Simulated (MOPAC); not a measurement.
**MNDO run of C2HCl5 (pentachloroethane)**

Wanted: a structure relaxation of C2HCl5 (pentachloroethane). 

Program for the calculation: MOPAC 23.2.5.

**Measured values to compare with.**

From CRC Handbook of Chemistry and Physics, for the gas at 298.15 K: heat of formation -33.9 kcal/mol.

How close the calculation comes is told at the end.

**1. The structure to begin with**

C2HCl5 has 8 atoms, charge 0, and is taken as a singlet. As SMILES, `ClC(Cl)C(Cl)(Cl)Cl`. The start is not the relaxed shape. The run starts from this shape.

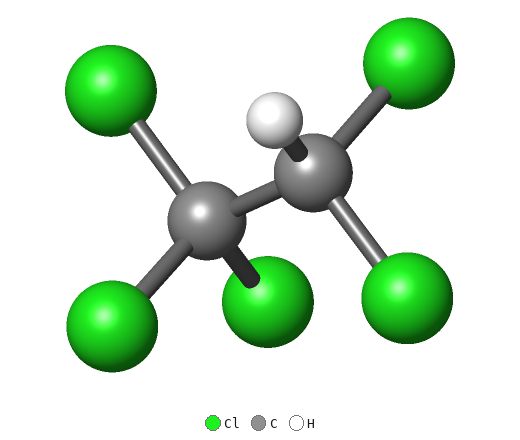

The structure, seen from a chosen angle (chlorine green, carbon grey, hydrogen white).

**2. A structure relaxation at MNDO**

Input file run.mop:

```
mndo disp gradients charge=0 cycles=300 gnorm=0.02 mullik threads=1 aux(precision=6)
C2HCl5 optimise
ClC(Cl)C(Cl)(Cl)Cl
Cl    -1.008401    -0.221445     1.886388
C     -0.771055     0.042238     0.133866
Cl    -1.557868    -1.239927    -0.759135
C      0.719129     0.080591    -0.175421
Cl     1.485233    -1.448897     0.232478
Cl     0.905628     0.381419    -1.921559
Cl     1.495688     1.415828     0.733220
H     -1.262590     1.019526    -0.120024
```

Run with:

```sh
$ mopac run.mop
```

run.out:

```text
MOPAC v23.2.5
MNDO CALCULATION RESULTS

 *  MNDO       - The MNDO Hamiltonian to be used
 *
 *
 *
 *                 CHARGE ON SYSTEM = 0
 *
 *
 *
 *  THREADS=1  - MULTI-THREADING NOT USED
 *  CYCLES=    - DO A MAXIMUM OF 300 STEPS
 *  GNORM      - EXIT WHEN GRADIENT NORM DROPS BELOW 0.020
 *  AUX        - OUTPUT AUXILIARY INFORMATION
 *  GRADIENTS  - ALL GRADIENTS TO BE PRINTED
 *  DISP       - PRINT DISPERSION AND HYDROGEN BOND ENERGIES
 *  MULLIK     - THE MULLIKEN ANALYSIS TO BE PERFORMED
mndo disp gradients charge=0 cycles=300 gnorm=0.02 mullik threads=1 aux(precision=6)
 C2HCl5 optimise
 ClC(Cl)C(Cl)(Cl)Cl
   ATOM   CHEMICAL          X               Y               Z
  NUMBER   SYMBOL      (ANGSTROMS)     (ANGSTROMS)     (ANGSTROMS)

     1      Cl         -1.00840100  *  -0.22144500  *   1.88638800  *
     2       C         -0.77105500  *   0.04223800  *   0.13386600  *
     3      Cl         -1.55786800  *  -1.23992700  *  -0.75913500  *
[... 4 lines of this table left out ...]
     8       H         -1.26259000  *   1.01952600  *  -0.12002400  *

          CARTESIAN COORDINATES

    NO.       ATOM           X           Y           Z

     1        Cl         -1.0084     -0.2214      1.8864
     2         C         -0.7711      0.0422      0.1339
     3        Cl         -1.5579     -1.2399     -0.7591
[... 4 lines of this table left out ...]
     8         H         -1.2626      1.0195     -0.1200

           Empirical Formula: C2 H Cl5  =     8 atoms

      MOLECULAR POINT GROUP   :   Cs

      RHF CALCULATION, NO. OF DOUBLY OCCUPIED LEVELS = 22

          Geometry optimization using EF

          DIAGONAL MATRIX USED AS START HESSIAN

[... 47 lines left out ...]
          FINAL HEAT OF FORMATION =        -33.08574 KCAL/MOL =    -138.43073 KJ/MOL
[... 1 line left out ...]
          TOTAL ENERGY            =     -47119.53721 KCAL/MOL = ELECTRONIC ENERGY + CORE-CORE REPULSION
[... 2 lines left out ...]
          DISPERSION ENERGY       =          0.00000 KCAL/MOL
                              SUM =        -33.08574 KCAL/MOL = FINAL HEAT OF FORMATION
[... 1 line left out ...]
          TOTAL ENERGY            =      -2043.29652 EV
          ELECTRONIC ENERGY       =      -6117.77107 EV
[... 8 lines left out ...]
          MOLECULAR WEIGHT        =        202.2949         POINT GROUP:  Cs
[... 13 lines left out ...]
       FINAL  POINT  AND  DERIVATIVES
[... 30 lines left out ...]
     1      Cl         -1.08713168  *  -0.22437843  *   1.90766888  *
     2       C         -0.78573421  *   0.02763708  *   0.16166216  *
     3      Cl         -1.65626712  *  -1.24634892  *  -0.74490324  *
[... 4 lines of this table left out ...]
     8       H         -1.27222398  *   0.98975858  *  -0.10469651  *

                             CARTESIAN COORDINATES

   1   Cl       -1.087131682    -0.224378431     1.907668879
   2    C       -0.785734212     0.027637077     0.161662163
   3   Cl       -1.656267115    -1.246348919    -0.744903239
[... 4 lines of this table left out ...]
   8    H       -1.272223977     0.989758583    -0.104696514

           Empirical Formula: C2 H Cl5  =     8 atoms

      MOLECULAR POINT GROUP   :   Cs

                  EIGENVALUES
 -36.95172 -29.01099 -26.46938 -26.44256 -26.17248 -25.60535 -23.98085 -18.67055
 -18.51855 -17.99043 -16.43297 -16.17059 -14.07219 -14.03640 -13.93907 -13.64163
 -13.42754 -13.28111 -13.23711 -13.12647 -12.97157 -12.90365  -1.17272  -1.15728
  -0.89937  -0.30789  -0.10039   1.17835   2.41389

              NET ATOMIC CHARGES AND DIPOLE CONTRIBUTIONS

  ATOM NO.   TYPE          CHARGE      No. of ELECS.   s-Pop       p-Pop
    1         Cl          -0.102172        7.1022     1.98616     5.11602
    2          C           0.150267        3.8497     1.25446     2.59528
    3         Cl          -0.102163        7.1022     1.98615     5.11601
[... 4 lines of this table left out ...]
    8          H           0.093513        0.9065     0.90649
 DIPOLE           X         Y         Z       TOTAL
 POINT-CHG.    -0.620     0.958    -0.236     1.166
 HYBRID         0.052     0.035    -0.024     0.067
 SUM           -0.568     0.993    -0.261     1.173

          ATOMIC ORBITAL ELECTRON POPULATIONS

     Atom    s        px        py        pz
    1 Cl   1.98616   1.96076   1.97374   1.18152
    2  C   1.25446   0.87423   0.91366   0.80739
    3 Cl   1.98615   1.77814   1.57278   1.76509
    4  C   1.26727   0.89863   0.82066   0.81644
    5 Cl   1.98623   1.78315   1.35597   1.93970
    6 Cl   1.98671   1.97386   1.95456   1.17059
    7 Cl   1.98671   1.81880   1.50221   1.77797
    8  H   0.90649

           MULLIKEN POPULATION ANALYSIS

        MULLIKEN POPULATIONS AND CHARGES

      NO.  ATOM   POPULATION      CHARGE
        1   Cl     7.103597     -0.103597
        2    C     3.892090      0.107910
        3   Cl     7.103589     -0.103589
[... 4 lines of this table left out ...]
        8    H     0.854563      0.145437

 *                    *
 * JOB ENDED NORMALLY *
 *                    *

 TOTAL JOB TIME:             0.14 SECONDS

 == MOPAC DONE ==
```

It took 0.18 s on 1 thread of Intel Xeon Platinum 8259CL at 2.50GHz (Skylake/Cascade Lake), shared host.

The path in brief:

```csv
step,energy from the first frame kept (eV),largest force (eV/Å)
0,0.0000,1.4952
2,-0.0628,1.0998
4,-0.0998,0.8333
6,-0.1338,0.2988
8,-0.1370,0.3581
10,-0.1398,0.0728
12,-0.1405,0.0606
14,-0.1409,0.0232
16,-0.1410,0.0112
18,-0.1410,0.0055
20,-0.1410,0.0029
22,-0.1410,0.0041
24,-0.1410,0.0045
26,-0.1410,0.0029
28,-0.1410,0.0017
30,-0.1410,0.0014
32,-0.1410,0.0006
33,-0.1410,0.0004
```

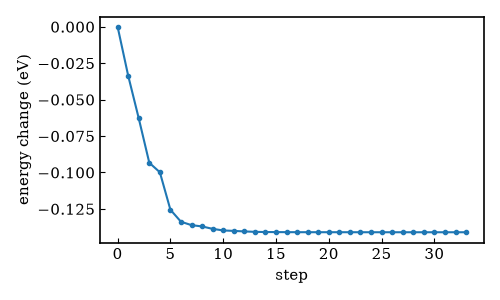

Energy along the run.

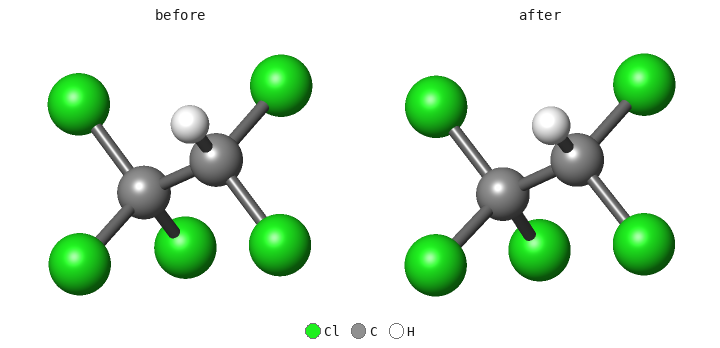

Before and after, at one scale.

After the run. Bond lengths: Cl1–C2 1.790 Å, C2–Cl3 1.790 Å, C2–C4 1.553 Å, C4–Cl5 1.786 Å, C4–Cl6 1.794 Å, C4–Cl7 1.794 Å, C2–H8 1.111 Å. Some angles: Cl1–C2–Cl3 108.2°, Cl1–C2–C4 112.6°, Cl3–C2–C4 112.5°, C2–C4–Cl5 113.2°, C2–C4–Cl6 110.2°, C2–C4–Cl7 110.2°, Cl5–C4–Cl6 108.1°, Cl5–C4–Cl7 108.1°, Cl6–C4–Cl7 106.8°, Cl1–C2–H8 106.4°.

**3. What came out**

Level: MNDO.

| quantity | value |
| --- | --- |
| total energy at the end | -75.08976 Eh |
| dipole moment | 1.17 D |
| HOMO energy | -12.90 eV |
| LUMO energy | -1.17 eV |
| HOMO–LUMO gap | 11.73 eV |
| heat of formation | -33.1 kcal/mol |

At the final geometry: Bond lengths: Cl1–C2 1.790 Å, C2–Cl3 1.790 Å, C2–C4 1.553 Å, C4–Cl5 1.786 Å, C4–Cl6 1.794 Å, C4–Cl7 1.794 Å, C2–H8 1.111 Å. Some angles: Cl1–C2–Cl3 108.2°, Cl1–C2–C4 112.6°, Cl3–C2–C4 112.5°, C2–C4–Cl5 113.2°, C2–C4–Cl6 110.2°, C2–C4–Cl7 110.2°, Cl5–C4–Cl6 108.1°, Cl5–C4–Cl7 108.1°, Cl6–C4–Cl7 106.8°, Cl1–C2–H8 106.4°. The optimisation took 33 steps and changed the energy by -0.141 eV. The measured heat of formation at 298 K is -33.9 kcal/mol (CRC Handbook of Chemistry and Physics); the method is off by +0.9 kcal/mol.
